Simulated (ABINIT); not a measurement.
## Optical-spectrum calculation, with input and output: Rb

- system: Rb (Im-3m, 1 atom in the cell)
- method: Kohn-Sham DFT of a periodic cell, PBEsol, PseudoDojo NC SR PBEsol v0.4.1 standard, no spin polarisation (ABINIT 10.8.3)

The structure derives from an entry of the Crystallography Open Database.

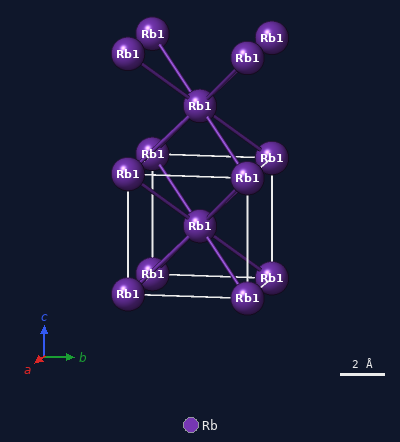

**Figure 1.** The input geometry (ball-and-stick view of the cell 2 times as large as that of the calculation, set on its symmetry axes, repeated 1 × 1 × 2, seen slightly off an axis; atoms are numbered from 1 in the order of the input).

## Input file
```
ndtset 3

pp_dirpath "./"
pseudos "Rb.upf"

acell 3*1.0
rprim
    -5.2959574643     5.2959574643     5.2959574643
     5.2959574643    -5.2959574643     5.2959574643
     5.2959574643     5.2959574643    -5.2959574643
ntypat 1
znucl 37
natom 1
typat 1
xred
            0.0            0.0            0.0

ecut 517.016339 eV

ngkpt 10 10 10
nshiftk 2
shiftk
     0.2500000000     0.2500000000     0.2500000000
    -0.2500000000    -0.2500000000    -0.2500000000
istwfk *1

ixc -116133

occopt 6
tsmear 0.1 eV

nstep 80

iomode 3
prteig 0
prtebands 0

nband1 9
tolvrs1 1.0e-12
prtden1 1
prtwf1 0
kptopt1 1

iscf2 -3
getden2 1
nband2 20
nbdbuf2 4
tolwfr2 1.0e-12
nstep2 120
prtden2 0
kptopt2 1

optdriver3 8
wfk_task3 "wfk_optics_fullbz"
getwfk3 2
nband3 16
kptopt3 1
prtevk3 1
inclvkb3 2
```

## File optic.abi
```
&FILES
 ddkfile_1 = 'runo_DS3_1_EVK.nc',
 ddkfile_2 = 'runo_DS3_2_EVK.nc',
 ddkfile_3 = 'runo_DS3_3_EVK.nc',
 wfkfile = 'runo_DS3_WFK.nc'
/
&PARAMETERS
 broadening = 0.005512,
 domega = 0.002,
 maxomega = 0.8,
 scissor = 0.000000,
 tolerance = 0.002
/
&COMPUTATIONS
 num_lin_comp = 1,
 lin_comp = 11,
 num_nonlin_comp = 0
/
```

Run on 1 thread of Arm Neoverse V1, 24 GiB of memory available, shared host.

Run as:
```bash
abinit run.abi > log 2>&1
optic optic.abi > optic.log 2>&1
```

## Log
```
.Version 10.8.3 of ABINIT
 DATASET    1 : space group Im -3 m (#229); Bravais cI (body-center cubic)
================================================================================
 Values of the parameters that define the memory need for DATASET  1.
     intxc =       0    ionmov =       0      iscf =       7    lmnmax =       6
     lnmax =       6     mgfft =      36  mpssoang =       3    mqgrid =    3001
     natom =       1  nloc_mem =       1    nspden =       1   nspinor =       1
    nsppol =       1      nsym =      48    n1xccc =    2501    ntypat =       1
    occopt =       6   xclevel =       2
       mpw =        2382          nfft =       46656          nkpt =          70
================================================================================
================================================================================

 DATASET    2 : space group Im -3 m (#229); Bravais cI (body-center cubic)
================================================================================
 Values of the parameters that define the memory need for DATASET  2.
     intxc =       0    ionmov =       0      iscf =      -3    lmnmax =       6
     lnmax =       6     mgfft =      36  mpssoang =       3    mqgrid =    3001
     natom =       1  nloc_mem =       1    nspden =       1   nspinor =       1
    nsppol =       1      nsym =      48    n1xccc =    2501    ntypat =       1
    occopt =       6   xclevel =       2
       mpw =        2382          nfft =       46656          nkpt =          70
================================================================================
================================================================================

 DATASET    3 : space group Im -3 m (#229); Bravais cI (body-center cubic)
================================================================================
 Values of the parameters that define the memory need for DATASET  3.
     intxc =       0    ionmov =       0      iscf =       7    lmnmax =       6
     lnmax =       6     mgfft =      36  mpssoang =       3    mqgrid =    3001
     natom =       1  nloc_mem =       1    nspden =       1   nspinor =       1
    nsppol =       1      nsym =      48    n1xccc =    2501    ntypat =       1
    occopt =       6   xclevel =       2
       mpw =        2382          nfft =       46656          nkpt =          70
================================================================================
================================================================================

--------------------------------------------------------------------------------
------------- Echo of variables that govern the present computation ------------
--------------------------------------------------------------------------------
 -outvars: echo values of preprocessed input variables --------
            acell      1.0000000000E+00  1.0000000000E+00  1.0000000000E+00 Bohr
              amu      8.54678000E+01
             ecut      1.90000000E+01 Hartree
           getden1          0
           getden2          1
           getden3          0
           getwfk1          0
           getwfk2          0
           getwfk3          2
             iscf1          7
             iscf2         -3
             iscf3          7
              ixc     -116133
           jdtset        1    2    3
                       outvar_i_n : Printing only first  50 k-points.
         kptrlatt       10    0   10      0   10   10    -10  -10    0
          kptrlen      1.05919149E+02
            natom           1
            nband1          9
            nband2         20
            nband3         16
           nbdbuf1          0
           nbdbuf2          4
           nbdbuf3          0
           ndtset           3
            ngfft          36      36      36
             nkpt          70
            nstep1         80
            nstep2        120
            nstep3         80
             nsym          48
           ntypat           1
                       prtocc : prtvol=0, do not print more k-points.
                       prtocc : prtvol=0, do not print more k-points.
                       prtocc : prtvol=0, do not print more k-points.
           occopt           6
        optdriver1          0
        optdriver2          0
        optdriver3          8
           prtden1          1
           prtden2          0
           prtden3          1
        prtebands           0
           prteig           0
           prtevk1          0
           prtevk2          0
           prtevk3          1
            prtwf1          0
            prtwf2          1
            prtwf3          1
            rprim     -5.2959574643E+00  5.2959574643E+00  5.2959574643E+00
                       5.2959574643E+00 -5.2959574643E+00  5.2959574643E+00
                       5.2959574643E+00  5.2959574643E+00 -5.2959574643E+00
           shiftk      5.00000000E-01  5.00000000E-01 -5.00000000E-01
          spgroup         229
           tolvrs1     1.00000000E-12
           tolvrs2     0.00000000E+00
           tolvrs3     0.00000000E+00
           tolwfr1     0.00000000E+00
           tolwfr2     1.00000000E-12
           tolwfr3     0.00000000E+00
           tsmear      3.67493222E-03 Hartree
            typat      1
         wfk_task1          0
         wfk_task2          0
         wfk_task3          7
                       outvars : Printing only first  50 k-points.
            znucl       37.00000

================================================================================

 chkinp: Checking input parameters for consistency, jdtset=   1.

 chkinp: Checking input parameters for consistency, jdtset=   2.

 chkinp: Checking input parameters for consistency, jdtset=   3.

================================================================================
== DATASET  1 ==================================================================

--- !DatasetInfo
iteration_state: {dtset: 1, }
dimensions: {natom: 1, nkpt: 70, mband: 9, nsppol: 1, nspinor: 1, nspden: 1, mpw: 2382, }
cutoff_energies: {ecut:  19.0, pawecutdg:  -1.0, }
electrons: {nelect:   9.00000000E+00, charge:   0.00000000E+00, occopt:   6.00000000E+00, tsmear:   3.67493222E-03, }
meta: {optdriver: 0, ionmov: 0, optcell: 0, iscf: 7, paral_kgb: 0, }
...

 Real(R)+Recip(G) space primitive vectors, cartesian coordinates (Bohr,Bohr^-1):
 R(1)= -5.2959575  5.2959575  5.2959575  G(1)=  0.0000000  0.0944116  0.0944116
 R(2)=  5.2959575 -5.2959575  5.2959575  G(2)=  0.0944116  0.0000000  0.0944116
 R(3)=  5.2959575  5.2959575 -5.2959575  G(3)=  0.0944116  0.0944116  0.0000000
 Unit cell volume ucvol=  5.9414638E+02 bohr^3
 Angles (23,13,12)=  1.09471221E+02  1.09471221E+02  1.09471221E+02 degrees

 getcut: wavevector=  0.0000  0.0000  0.0000  ngfft=  36  36  36
         ecut(hartree)=     19.000   => boxcut(ratio)=   2.00012

--- Pseudopotential description ------------------------------------------------
- pspini: atom type   1  psp file is ./Rb.upf
  37.00000   9.00000  180301                  znucl, zion, pspdat
12 -116133 2 -1 2280                          pspcod,pspxc,lmax,lloc,mmax
     nproj     2     2     2

   3.10356095E+02                                ecore*ucvol(ha*bohr**3)
--------------------------------------------------------------------------------

================================================================================

--- !BeginCycle
iteration_state: {dtset: 1, }
solver: {iscf: 7, nstep: 80, nline: 4, wfoptalg: 0, }
tolerances: {tolvrs: 1.00E-12, }
...

     iter   Etot(hartree)      deltaE(h)  residm     vres2
 ETOT  1  -27.040031979025    -2.704E+01 1.719E-02 6.690E-01
 ETOT  2  -27.043783247818    -3.751E-03 2.231E-03 3.666E-02
 ETOT  3  -27.043789334181    -6.086E-06 8.299E-04 5.504E-04
 ETOT  4  -27.043789410399    -7.622E-08 4.246E-04 2.905E-05
 ETOT  5  -27.043789414824    -4.425E-09 3.409E-04 5.662E-06
 ETOT  6  -27.043789415099    -2.754E-10 6.797E-04 3.483E-07
 ETOT  7  -27.043789415128    -2.896E-11 1.970E-04 6.646E-10
 ETOT  8  -27.043789415128     2.771E-13 1.108E-04 2.096E-11
 ETOT  9  -27.043789415128    -8.171E-13 1.011E-04 5.051E-13

 At SCF step    9       vres2   =  5.05E-13 < tolvrs=  1.00E-12 =>converged.

 Cartesian components of stress tensor (hartree/bohr^3)
  sigma(1 1)=  1.02535018E-05  sigma(3 2)=  0.00000000E+00
  sigma(2 2)=  1.02535018E-05  sigma(3 1)=  0.00000000E+00
  sigma(3 3)=  1.02535018E-05  sigma(2 1)=  0.00000000E+00

--- !ResultsGS
iteration_state: {dtset: 1, }
comment   : Summary of ground state results
lattice_vectors:
- [ -5.2959575,   5.2959575,   5.2959575, ]
- [  5.2959575,  -5.2959575,   5.2959575, ]
- [  5.2959575,   5.2959575,  -5.2959575, ]
lattice_lengths: [   9.17287,    9.17287,    9.17287, ]
lattice_angles: [109.471, 109.471, 109.471, ] # degrees, (23, 13, 12)
lattice_volume:   5.9414638E+02
convergence: {deltae: -8.171E-13, res2:  5.051E-13, residm:  1.011E-04, diffor: null, }
etotal    :  -2.70437894E+01
entropy   :   0.00000000E+00
fermie    :   1.76288197E-02
cartesian_stress_tensor: # hartree/bohr^3
- [  1.02535018E-05,   0.00000000E+00,   0.00000000E+00, ]
- [  0.00000000E+00,   1.02535018E-05,   0.00000000E+00, ]
- [  0.00000000E+00,   0.00000000E+00,   1.02535018E-05, ]
pressure_GPa:  -3.0167E-01
xred      :
- [  0.0000E+00,   0.0000E+00,   0.0000E+00, Rb]
cartesian_forces: # hartree/bohr
- [ -0.00000000E+00,  -0.00000000E+00,  -0.00000000E+00, ]
force_length_stats: {min:   0.00000000E+00, max:   0.00000000E+00, mean:   0.00000000E+00, }
...

 Integrated electronic density in atomic spheres:
 ------------------------------------------------
 Atom  Sphere_radius  Integrated_density
    1        2.00000          6.05041975
================================================================================

 ----iterations are completed or convergence reached----

 Mean square residual over all n,k,spin=   60.131E-08; max=  10.106E-05
 reduced coordinates (array xred) for    1 atoms
       0.000000000000      0.000000000000      0.000000000000
 rms dE/dt=  0.0000E+00; max dE/dt=  0.0000E+00; dE/dt below (all hartree)
    1       0.000000000000      0.000000000000      0.000000000000

 cartesian coordinates (angstrom) at end:
    1      0.00000000000000     0.00000000000000     0.00000000000000

 cartesian forces (hartree/bohr) at end:
    1     -0.00000000000000    -0.00000000000000    -0.00000000000000
 frms,max,avg= 0.0000000E+00 0.0000000E+00   0.000E+00  0.000E+00  0.000E+00 h/b

 cartesian forces (eV/Angstrom) at end:
    1     -0.00000000000000    -0.00000000000000    -0.00000000000000
 frms,max,avg= 0.0000000E+00 0.0000000E+00   0.000E+00  0.000E+00  0.000E+00 e/A
 length scales=  1.000000000000  1.000000000000  1.000000000000 bohr
              =  0.529177210544  0.529177210544  0.529177210544 angstroms
 Fermi (or HOMO) energy (hartree) =   0.01763   Average Vxc (hartree)=  -0.20901
 Eigenvalues (hartree) for nkpt=  70  k points:
 kpt#   1, nband=  9, wtk=  0.00400, kpt= -0.0250 -0.0250  0.0750 (reduced coord)
  -1.04276   -0.45634   -0.45619   -0.45619   -0.05524    0.15120    0.15120    0.15545
   0.18683
      occupation numbers for kpt#   1
   2.00000    2.00000    2.00000    2.00000    2.00000    0.00000    0.00000    0.00000
   0.00000
 prteigrs : prtvol=0 or 1, do not print more k-points.

--- !EnergyTerms
iteration_state     : {dtset: 1, }
comment             : Components of total free energy in Hartree
kinetic             :  7.20013175361355E+00
hartree             :  7.01087761588365E+00
xc                  : -6.95522643472510E+00
Ewald energy        : -1.39152321085131E+01
psp_core            :  5.22356282892763E-01
local_psp           : -1.97720445943125E+01
non_local_psp       : -1.13463329505383E+00
internal            : -2.70437707802146E+01
'-kT*entropy'       : -1.86349138534440E-05
total_energy        : -2.70437894151284E+01
total_energy_eV     : -7.35898999330033E+02
band_energy         : -4.84253959867726E+00
...

 Cartesian components of stress tensor (hartree/bohr^3)
  sigma(1 1)=  1.02535018E-05  sigma(3 2)=  0.00000000E+00
  sigma(2 2)=  1.02535018E-05  sigma(3 1)=  0.00000000E+00
  sigma(3 3)=  1.02535018E-05  sigma(2 1)=  0.00000000E+00

-Cartesian components of stress tensor (GPa)         [Pressure= -3.0167E-01 GPa]
- sigma(1 1)=  3.01668437E-01  sigma(3 2)=  0.00000000E+00
- sigma(2 2)=  3.01668437E-01  sigma(3 1)=  0.00000000E+00
- sigma(3 3)=  3.01668437E-01  sigma(2 1)=  0.00000000E+00

================================================================================
== DATASET  2 ==================================================================

--- !DatasetInfo
iteration_state: {dtset: 2, }
dimensions: {natom: 1, nkpt: 70, mband: 20, nsppol: 1, nspinor: 1, nspden: 1, mpw: 2382, }
cutoff_energies: {ecut:  19.0, pawecutdg:  -1.0, }
electrons: {nelect:   9.00000000E+00, charge:   0.00000000E+00, occopt:   6.00000000E+00, tsmear:   3.67493222E-03, }
meta: {optdriver: 0, ionmov: 0, optcell: 0, iscf: -3, paral_kgb: 0, }
...

 mkfilename : getden/=0, take file _DEN from output of DATASET   1.

 Real(R)+Recip(G) space primitive vectors, cartesian coordinates (Bohr,Bohr^-1):
 R(1)= -5.2959575  5.2959575  5.2959575  G(1)=  0.0000000  0.0944116  0.0944116
 R(2)=  5.2959575 -5.2959575  5.2959575  G(2)=  0.0944116  0.0000000  0.0944116
 R(3)=  5.2959575  5.2959575 -5.2959575  G(3)=  0.0944116  0.0944116  0.0000000
 Unit cell volume ucvol=  5.9414638E+02 bohr^3
 Angles (23,13,12)=  1.09471221E+02  1.09471221E+02  1.09471221E+02 degrees

 getcut: wavevector=  0.0000  0.0000  0.0000  ngfft=  36  36  36
         ecut(hartree)=     19.000   => boxcut(ratio)=   2.00012
--------------------------------------------------------------------------------

================================================================================

--- !BeginCycle
iteration_state: {dtset: 2, }
solver: {iscf: -3, nstep: 120, nline: 4, wfoptalg: 0, }
tolerances: {tolwfr: 1.00E-12, }
...

     iter   Etot(hartree)      deltaE(h)  residm     vres2
 Non-SCF case, kpt    1 ( -0.02500 -0.02500  0.07500), residuals and eigenvalues=
  5.04E-13  3.13E-13  3.36E-13  7.95E-13  1.93E-13  6.31E-13  3.34E-13  7.31E-13
  3.76E-13  7.32E-13  1.62E-13  1.61E-13  1.30E-13  1.79E-13  7.86E-13  4.80E-13
  6.03E-13  1.35E-11  1.57E-08  9.78E-06
 -1.0428E+00 -4.5634E-01 -4.5619E-01 -4.5619E-01 -5.5238E-02  1.5120E-01
  1.5120E-01  1.5545E-01  1.8683E-01  1.8683E-01  2.6825E-01  2.7501E-01
  2.7501E-01  3.5764E-01  3.5963E-01  3.5963E-01  4.2208E-01  4.2208E-01
  4.7887E-01  5.4003E-01
 prteigrs : prtvol=0 or 1, do not print more k-points.

--- !ResultsGS
iteration_state: {dtset: 2, }
comment   : Summary of ground state results
lattice_vectors:
- [ -5.2959575,   5.2959575,   5.2959575, ]
- [  5.2959575,  -5.2959575,   5.2959575, ]
- [  5.2959575,   5.2959575,  -5.2959575, ]
lattice_lengths: [   9.17287,    9.17287,    9.17287, ]
lattice_angles: [109.471, 109.471, 109.471, ] # degrees, (23, 13, 12)
lattice_volume:   5.9414638E+02
convergence: {deltae:  0.000E+00, res2:  0.000E+00, residm:  9.955E-13, diffor:  0.000E+00, }
etotal    :  -2.70437894E+01
entropy   :   0.00000000E+00
fermie    :   1.76288183E-02
cartesian_stress_tensor: null
pressure_GPa: null
xred      :
- [  0.0000E+00,   0.0000E+00,   0.0000E+00, Rb]
cartesian_forces: null
force_length_stats: {min: null, max: null, mean: null, }
...

 Integrated electronic density in atomic spheres:
 ------------------------------------------------
 Atom  Sphere_radius  Integrated_density
    1        2.00000          6.05041972
================================================================================

 ----iterations are completed or convergence reached----

 Mean square residual over all n,k,spin=   41.935E-14; max=  99.553E-14
 reduced coordinates (array xred) for    1 atoms
       0.000000000000      0.000000000000      0.000000000000

 cartesian coordinates (angstrom) at end:
    1      0.00000000000000     0.00000000000000     0.00000000000000
 length scales=  1.000000000000  1.000000000000  1.000000000000 bohr
              =  0.529177210544  0.529177210544  0.529177210544 angstroms
 Eigenvalues (hartree) for nkpt=  70  k points:
 kpt#   1, nband= 20, wtk=  0.00400, kpt= -0.0250 -0.0250  0.0750 (reduced coord)
  -1.04276   -0.45634   -0.45619   -0.45619   -0.05524    0.15120    0.15120    0.15545
   0.18683    0.18683    0.26825    0.27501    0.27501    0.35764    0.35963    0.35963
   0.42208    0.42208    0.47887    0.54003
      occupation numbers for kpt#   1
   2.00000    2.00000    2.00000    2.00000    2.00000    0.00000    0.00000    0.00000
   0.00000    0.00000    0.00000    0.00000    0.00000    0.00000    0.00000    0.00000
   0.00000    0.00000    0.00000    0.00000
 prteigrs : prtvol=0 or 1, do not print more k-points.

--- !EnergyTerms
iteration_state     : {dtset: 2, }
comment             : Components of total free energy in Hartree
kinetic             :  7.20013168733252E+00
hartree             :  7.01087761588365E+00
xc                  : -6.95522643472510E+00
Ewald energy        : -1.39152321085131E+01
psp_core            :  5.22356282892763E-01
local_psp           : -1.97720445943125E+01
non_local_psp       : -1.13463328498914E+00
internal            : -2.70437708364309E+01
'-kT*entropy'       : -1.86349143641472E-05
total_energy        : -2.70437894713453E+01
...

--- !EnergyTermsDC
iteration_state     : {dtset: 2, }
comment             : '"Double-counting" decomposition of free energy'
band_energy         : -4.84253956584731E+00
Ewald energy        : -1.39152321085131E+01
psp_core            :  5.22356282892763E-01
xc_dc               : -8.80835538874229E+00
internal            : -2.70437707802100E+01
'-kT*entropy'       : -1.86349143641472E-05
total_energy_dc     : -2.70437894151243E+01
...

================================================================================
== DATASET  3 ==================================================================

--- !DatasetInfo
iteration_state: {dtset: 3, }
dimensions: {natom: 1, nkpt: 70, mband: 16, nsppol: 1, nspinor: 1, nspden: 1, mpw: 2382, }
cutoff_energies: {ecut:  19.0, pawecutdg:  -1.0, }
electrons: {nelect:   9.00000000E+00, charge:   0.00000000E+00, occopt:   6.00000000E+00, tsmear:   3.67493222E-03, }
meta: {optdriver: 8, wfk_task: 7, }
...

 mkfilename : getwfk/=0, take file _WFK from output of DATASET   2.

--------------------------------------------------------------------------------

 Computation of velocity matrix elements (DDK)

 Parameters extracted from the Abinit header:
    ecut:     19.0
    nkpt:    2000
    mband:   20
    nsppol:  1
    nspinor: 1
    useylm:  0
    inclvkb: 2
    bmin: 1, bmax: 20
    Computing diagonal and off-diagonal matrix elements
    Between band index bmin: 1, bmax: 20

== END DATASET(S) ==============================================================
================================================================================

 -outvars: echo values of variables after computation  --------
            acell      1.0000000000E+00  1.0000000000E+00  1.0000000000E+00 Bohr
           etotal1    -2.7043789415E+01
           etotal2    -2.7043789415E+01
           etotal3     0.0000000000E+00
            fcart1    -0.0000000000E+00 -0.0000000000E+00 -0.0000000000E+00
            fcart3     0.0000000000E+00  0.0000000000E+00  0.0000000000E+00
            rprim     -5.2959574643E+00  5.2959574643E+00  5.2959574643E+00
                       5.2959574643E+00 -5.2959574643E+00  5.2959574643E+00
                       5.2959574643E+00  5.2959574643E+00 -5.2959574643E+00
           strten1     1.0253501755E-05  1.0253501755E-05  1.0253501755E-05
                       0.0000000000E+00  0.0000000000E+00  0.0000000000E+00
           strten3     0.0000000000E+00  0.0000000000E+00  0.0000000000E+00
                       0.0000000000E+00  0.0000000000E+00  0.0000000000E+00
 Calculation completed.
```

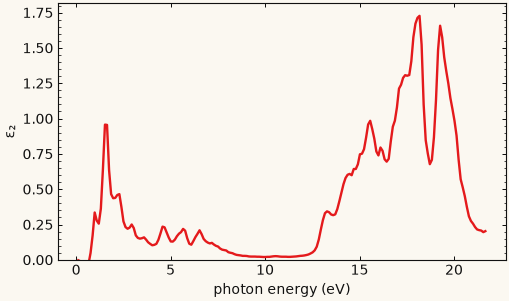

**Figure 2.** Imaginary part of the dielectric function (first component that the program prints). The highest peak, 1.7, lies at 18.18 eV.

## Summary

```tsv
quantity	value
outcome	converged
space group (tolerance 0.01 Å)	Im-3m (229)
electrons treated	9
free energy	−735.8990 eV
Fermi energy of the self-consistent step	0.480 eV
pressure	−0.30 GPa
largest force (length of the vector)	under 0.001 eV/Å
wall time	2.4 min
peak memory	1.6 GiB
```

## Remarks

Points of doubt noted for this run: cutoff too low for stress; no intraband term.
